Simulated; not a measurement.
# NO+ (triplet): trial inputs and their diagnosis at distance N1–O2 = 1.512 Å

3 inputs are run for NO+ (triplet) as typed; the log has to tell whether the result can be used and what must change.

Method: the settings change from run to run; program: unnamed code, Gaussian basis.

32 further runs of the same task are left out: 3 for a known fault of the program, 27 that didn't finish, 2 set aside as unsound or not needed. Runs told in other sessions of the task aren't counted.

## 1. The geometry

The geometry derives from a PBE0/def2-TZVP stationary point (not a proven minimum). One bond is set to the value named and the two fragments are kept rigid.

2 atoms, charge 1, spin multiplicity 3.

Atoms are counted from 1 here; the program's logs count them from 0.

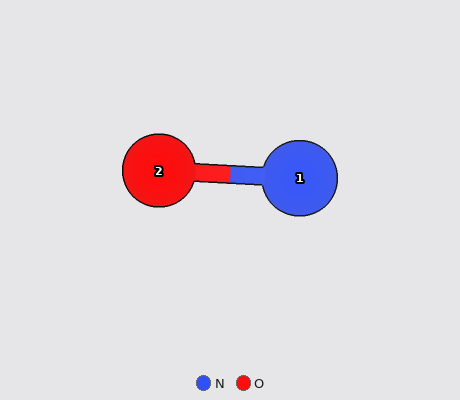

The structure; nitrogen blue, oxygen red; atoms are numbered from 1 in the order of the file.

## 2. Attempt 1

File in.yaml:

```yaml
crystal:
  periodic: [false, false, false]
  atoms:
    - {symbol: N, position_ang: [0.000000, 0.000000, 0.000000]}
    - {symbol: O, position_ang: [0.000000, 0.000000, 1.512000]}
basis:
  gaussian: {orbitals: STO-3G}
total_charge: 1
magnetization: {spin_polarized: false, initial_magnetization: 2}
correlation: {active_space: {window: {electrons: 8, orbitals: 2}}}
scf: {lower_state_search: light}
```

On the command line:

```bash
> dft run in.yaml --threads 1 --pin off --events-out ev --progress --plain --max-ram 2393MiB
```

Output:

```text
Functional definition: HF
  name "HF"
  cite "Fock, Z. Phys. 61, 126 (1930) doi:10.1007/BF01340294"
  parent pbe
  exchange = exact_x
  correlation = 0
135 factors; integrals over basis functions are off by at most 5.8e-6 eV
mean field evaluation 1: about -3455.3783 eV, gradient 2.1e1 eV
mean field evaluation 2: about -3455.4310 eV, gradient 2.1e1 eV
mean field evaluation 4: about -3457.0802 eV, gradient 5.8e0 eV
mean field evaluation 8: about -3457.7007 eV, gradient 1.9e-1 eV
mean field evaluation 16: about -3457.7758 eV, gradient 6.7e-1 eV
mean field evaluation 32: about -3457.6974 eV, gradient 6.7e-4 eV
mean field evaluation 64: about -3449.3074 eV, gradient 3.4e1 eV
mean field evaluation 96: about -3453.7155 eV, gradient 6.3e0 eV
mean field evaluation 128: about -3457.6974 eV, gradient 2.0e-3 eV
mean field -3458.17989973 eV, -127.0857672766 hartree, gradient 2.2e-6 eV, S^2 2.000000; 13 other end points of the search recorded, 0 dependent functions left out
reference -3458.17989973 eV, -127.0857672766 hartree; 8, 6 occupied and 2, 4 virtual orbitals, 135 factors
Error: 8 electrons in 2 orbitals form no window around the highest filled level of the reference
```

It took 0.21 s on 1 thread of AMD EPYC 7B13, shared host.

Diagnosis: The run stopped with an error. The active window can't be built from these electrons and orbitals. Fix: choose counts that fit the spin, the electrons and the basis.

## 3. Attempt 2

File in.yaml:

```yaml
crystal:
  periodic: [false, false, false]
  atoms:
    - {symbol: N, position_ang: [0.000000, 0.000000, 0.000000]}
    - {symbol: O, position_ang: [0.000000, 0.000000, 1.512000]}
basis:
  gaussian: {orbitals: 6-31G}
total_charge: 1
magnetization: {spin_polarized: false, initial_magnetization: 2}
hamiltonian: {pseudopotentials: {relativity: none}}
correlation: {method: sc_nevpt2, electrons: all}
scf: {lower_state_search: light}
output: {forces: true}
```

Launched as before.

Output:

```text
Error: this correlation method needs an active space: name one as the reference
```

It took 0.03 s on 1 thread of AMD EPYC 7B13, shared host.

What is wrong: The run was refused. This method needs an active space and has none. To mend it, add an active_space block.

## 4. Attempt 3

File in.yaml:

```yaml
crystal:
  periodic: [false, false, false]
  atoms:
    - {symbol: N, position_ang: [0.000000, 0.000000, 0.000000]}
    - {symbol: O, position_ang: [0.000000, 0.000000, 1.512000]}
basis:
  gaussian: {orbitals: aug-cc-pVDZ}
total_charge: 1
magnetization: {spin_polarized: false, initial_magnetization: 2}
hamiltonian: {xc: {name: B3LYP}}
correlation: {method: ccsd_t, frozen_orbitals: {"N": 9}}
```

Launched as before.

Output:

```text
Functional definition: B3LYP
  name "B3LYP"
  cite "Stephens, Devlin, Chabalowski & Frisch, J. Phys. Chem. 98, 11623 (1994) doi:10.1021/j100096a001"
  cite "Becke, Phys. Rev. A 38, 3098 (1988) doi:10.1103/PhysRevA.38.3098"
  cite "Lee, Yang & Parr, Phys. Rev. B 37, 785 (1988) doi:10.1103/PhysRevB.37.785"
  cite "Vosko, Wilk & Nusair, Can. J. Phys. 58, 1200 (1980) doi:10.1139/p80-159"
  parameter a0 = 0.2
  parameter ax = 0.72
  parameter ac = 0.81
  exchange = (1 - a0 - ax)*slater_x + ax*b88_x + a0*exact_x
  correlation = (1 - ac)*vwn_rpa_c + ac*lyp_c
Error: "frozen_orbitals" has no count for O
```

Run time: 0.06 s. Hardware: 1 thread of AMD EPYC 7B13, shared host.

**Diagnosis.** The run was refused. The frozen-orbital counts are incomplete or too large. Fix: leave frozen_orbitals out, or give each element a count that its core has.

## 5. Summary

```csv
attempt,level,ended,cause,time
1,"CASSCF(8,2)/STO-3G",stopped by an error,the active window can't be built from these electrons and orbitals,0.21 s
2,'sc_nevpt2'/6-31G,refused,this method needs an active space and has none,0.03 s
3,CCSD(T)/aug-cc-pVDZ,refused,the frozen-orbital counts are incomplete or too large,0.06 s
```

1 stopped by an error, 2 refused.
